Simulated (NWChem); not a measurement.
# C3H3N (acrylonitrile): PBE0/6-311+G(d,p)

Aim: the vertical ionisation energy of C3H3N (acrylonitrile) at PBE0/6-311+G**, from 2 runs. 

Program for the calculation: NWChem 7.3.0.

4 further runs of the same task are left out: 4 set aside as unsound or not needed.

**The experiment to reproduce.**

From NIST CCCBDB, for the gas: dipole moment 3.87 D.

The runs below are set against these values where they give the same quantity.

### 1 Starting point

C3H3N has 7 atoms, charge 0, and is taken as a singlet. As SMILES, `C=CC#N`. Geometry: relaxed at PBE0-D4/def2-TZVP.

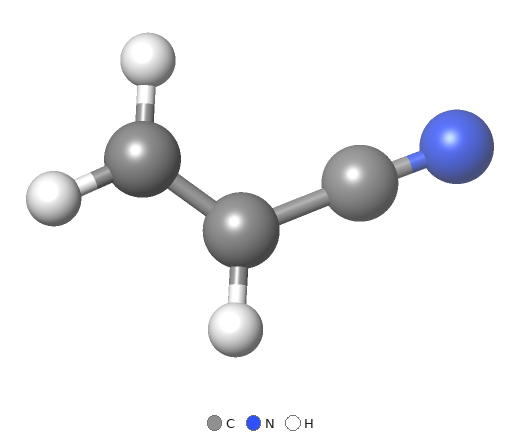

The structure, seen from a chosen angle (carbon grey, nitrogen blue, hydrogen white).

### 2 Energy and forces at PBE0/6-311+G(d,p)

The input, run.py:

```python
from ase import Atoms
from ase.calculators.nwchem import NWChem

molecule = Atoms('CCCNHHH', positions=[
    [-0.540840, 0.829550, -0.350560],
    [0.371580, 0.105220, 0.289410],
    [0.413320, -1.315880, 0.218830],
    [0.465120, -2.465750, 0.175380],
    [-1.304630, 0.366690, -0.963300],
    [-0.540500, 1.909410, -0.272510],
    [1.135950, 0.570750, 0.902750],
])

calc = NWChem(
    label='m1',
    theory='dft',
    memory='2200 mb',
    basis='6-311+G**',
    basispar='spherical bse',
    dft={'xc': 'pbe0', 'mult': '1', 'grid': 'fine', 'convergence': 'energy 1e-08', 'iterations': '100', 'mulliken': None},
)
molecule.calc = calc

forces = molecule.get_forces()
e = molecule.get_potential_energy()
print(f"E = {e:.6f} eV")
print("forces (eV/A):")
for s, f in zip(molecule.symbols, forces):
    print(f"{s:2s} {f[0]:10.5f} {f[1]:10.5f} {f[2]:10.5f}")
print("dipole (e A):", molecule.get_dipole_moment().round(4))
```

On the command line:

```bash
export ASE_NWCHEM_COMMAND="nwchem PREFIX.nwi > PREFIX.nwo"
python run.py
```

Standard output:

```text
E = -4644.053678 eV
forces (eV/A):
C    -0.11344    0.09163   -0.07950
C     0.11261   -0.08402    0.07965
C    -0.00417    0.29722    0.01795
N     0.01574   -0.35106   -0.01327
H    -0.03394   -0.00982   -0.02633
H    -0.00273    0.04397    0.00098
H     0.02592    0.01208    0.02057
dipole (e A): [-0.1006  0.8374 -0.016 ]
```

The calculator wrote m1.nwi:

```
title "m1"

permanent_dir m1

scratch_dir m1

start m1

geometry units angstrom nocenter noautosym noautoz
  C  -5.4083999999999999e-01 8.2955000000000001e-01 -3.5055999999999998e-01
  C  3.7158000000000002e-01 1.0521999999999999e-01 2.8941000000000000e-01
  C  4.1332000000000002e-01 -1.3158799999999999e+00 2.1883000000000000e-01
  N  4.6511999999999998e-01 -2.4657499999999999e+00 1.7538000000000001e-01
  H  -1.3046300000000000e+00 3.6669000000000002e-01 -9.6330000000000005e-01
  H  -5.4049999999999998e-01 1.9094100000000001e+00 -2.7250999999999997e-01
  H  1.1359500000000000e+00 5.7074999999999998e-01 9.0275000000000005e-01
end

memory 2200 mb

basis spherical bse noprint
   * library 6-311+G**
end

dft
  xc pbe0
  mult 1
  grid fine
  convergence energy 1e-08
  iterations 100
  mulliken
end

task dft gradient
```

m1.nwo:

```text
Northwest Computational Chemistry Package (NWChem) 7.3.0
             --------------------------------------------------------

           Job information
           ---------------

    nwchem branch   = 7.3.0
    use scalapack   = T
    input           = m1.nwi
    prefix          = m1.
    data base       = m1/m1.db
    status          = startup
    nproc           =        1

           Memory information
           ------------------

    heap     =     72089600 doubles =      550.0 Mbytes
    stack    =     72089597 doubles =      550.0 Mbytes
    global   =    144179200 doubles =     1100.0 Mbytes (distinct from heap & stack)
    total    =    288358397 doubles =     2200.0 Mbytes
    verify   = yes
    hardfail = no

           Directory information
           ---------------------

  0 permanent = m1
  0 scratch   = m1

[... 99 lines left out ...]
  convergence criterion.
[... 17 lines left out ...]
          Convergence on gradient requested:  5.00D-04
[... 25 lines left out ...]
          Convergence aids based upon iterative change in
[... 28 lines left out ...]
 1-e energy   =    -404.972304
[... 44 lines left out ...]
         Total DFT energy =     -170.665826202580
[... 2 lines left out ...]
    Exchange-Corr. energy =      -24.007509604020
[... 815 lines left out ...]
          Convergence on energy requested:  1.00D-08
[... 23 lines left out ...]
          Spatial weights used:  Erf1
[... 4 lines left out ...]
          total energy or number of iterations.
[... 28 lines left out ...]
    atom               coordinates                        gradient
                 x          y          z           x          y          z
   1 C      -1.022039   1.567622  -0.662462    0.002206  -0.001782   0.001546
   2 C       0.702184   0.198837   0.546906   -0.002190   0.001634  -0.001549
   3 C       0.781062  -2.486653   0.413529    0.000081  -0.005780  -0.000349
   4 N       0.878949  -4.659592   0.331420   -0.000306   0.006827   0.000258
   5 H      -2.465393   0.692944  -1.820373    0.000660   0.000191   0.000512
   6 H      -1.021397   3.608262  -0.514969    0.000053  -0.000855  -0.000019
   7 H       2.146634   1.078561   1.705950   -0.000504  -0.000235  -0.000400

                 ----------------------------------------
                 |  Time  |  1-e(secs)   |  2-e(secs)   |
                 ----------------------------------------
                 |  CPU   |       0.01   |       3.51   |
                 ----------------------------------------
                 |  WALL  |       0.01   |       3.51   |
                 ----------------------------------------

 Task  times  cpu:       24.2s     wall:       24.2s
 Total times  cpu:       24.2s     wall:       24.2s
```

Wall time 26 s (1 thread of AMD EPYC 7B13 (Zen 3), shared host); peak memory 0.12 GiB.

### 3 The doublet cation: a single-point energy at UPBE0/6-311+G(d,p)

The input, calc.nw:

```
start calc
title "C3H3N energy"
memory stack 880 mb heap 220 mb global 1100 mb
charge 1

geometry units bohr noautosym nocenter noautoz
   C  -1.02203948  1.56762231 -0.66246239
   C   0.70218443  0.19883698  0.54690564
   C   0.78106160 -2.48665281  0.41352877
   N   0.87894942 -4.65959219  0.33142017
   H  -2.46539339  0.69294367 -1.82037318
   H  -1.02139697  3.60826196 -0.51496927
   H   2.14663439  1.07856119  1.70595026
end

basis "ao basis" spherical bse
   C library 6-311+G**
   N library 6-311+G**
   H library 6-311+G**
end

dft
   xc pbe0
   mult 2
   grid fine
   convergence energy 1e-08
   iterations 100
   mulliken
end

task dft energy
```

On the command line:

```bash
nwchem calc.nw > calc.out
```

Standard output:

```text
[...]
          Wavefunction type:  spin polarized.
          No. of atoms     :     7
          No. of electrons :    27
[...]
          Charge           :     1
          Spin multiplicity:     2
[...]
          AO basis - number of functions:   106
[...]
              XC Information
              --------------
                         PBE0 Method XC Functional
                     Hartree-Fock (Exact) Exchange  0.250
          PerdewBurkeErnzerhof Exchange Functional  0.750
            Perdew 1991 LDA Correlation Functional  1.000 local
           PerdewBurkeErnz. Correlation Functional  1.000 non-local
[...]
 d= 0,ls=0.0,diis     1   -170.1626195862 -2.61D+02  8.37D-03  2.10D-01     2.9
[...]
 d= 0,ls=0.0,diis    15   -170.2694482060 -9.02D-09  6.28D-07  6.40D-10    36.2
[...]
         Total DFT energy =     -170.269448205981
      One electron energy =     -400.375083522151
           Coulomb energy =      163.277410109457
    Exchange-Corr. energy =      -23.701145481573
 Nuclear repulsion energy =       90.529370688286
[...]
      Total Density - Mulliken Population Analysis
     ---------------------------------------------
    Atom       Charge   Shell Charges
 -----------   ------   -------------------------------------------------------
    1 C    6     6.18   1.10  0.88  0.61  0.81  1.41  0.53  0.63  0.10  0.06  0.04
    2 C    6     5.60   1.10  0.89  0.62  0.79  1.49  0.47  0.64 -0.45 -0.01  0.06
    3 C    6     6.01   1.10  0.88  0.64  0.80  1.40  0.30  0.45  0.16  0.20  0.06
    4 N    7     7.04   1.10  0.89  0.70  0.98  1.55  1.02  0.82  0.04 -0.10  0.04
    5 H    1     0.73   0.26  0.45 -0.01  0.03
    6 H    1     0.73   0.26  0.45 -0.01  0.03
    7 H    1     0.71   0.26  0.44 -0.02  0.03
[...]
      <S2> =      0.7699 (Exact =     0.7500)
[...]
```

It took 37 s on 1 thread of AMD EPYC 7B13 (Zen 3), shared host; peak memory 0.12 GiB.

### 4 Summary of results

Level: PBE0/6-311+G**.

```
                                          quantity          value
                       singlet C3H3N: total energy  -170.66583 Eh
                      singlet C3H3N: dipole moment         4.05 D
                        singlet C3H3N: HOMO energy       -8.50 eV
                        singlet C3H3N: LUMO energy       -1.76 eV
                      singlet C3H3N: HOMO–LUMO gap        6.74 eV
           singlet C3H3N: largest force on an atom     0.352 eV/Å
                      doublet cation: total energy  -170.26945 Eh
doublet cation: HOMO energy (highest over α and β)      -16.57 eV
 doublet cation: LUMO energy (lowest over α and β)      -13.08 eV
                              doublet cation: ⟨S²⟩          0.770
vertical ionisation energy (to the doublet cation)      10.786 eV
```

The vertical ionisation energy comes to 10.79 eV (1041 kJ/mol). The largest force (singlet C3H3N) is 0.35 eV/Å: the shape isn't a stationary point for this species at this level. −ε(HOMO) before ionisation, 8.50 eV, is 2.29 eV below this ionisation energy. At PBE0/6-311+G**: The measured dipole moment is 3.87 D (NIST CCCBDB); the computed value is 0.18 D (5 %) too high. Mulliken charges (doublet cation) run from -0.18 on C1 to +0.40 on C2; in a basis this large or diffuse they mean little.
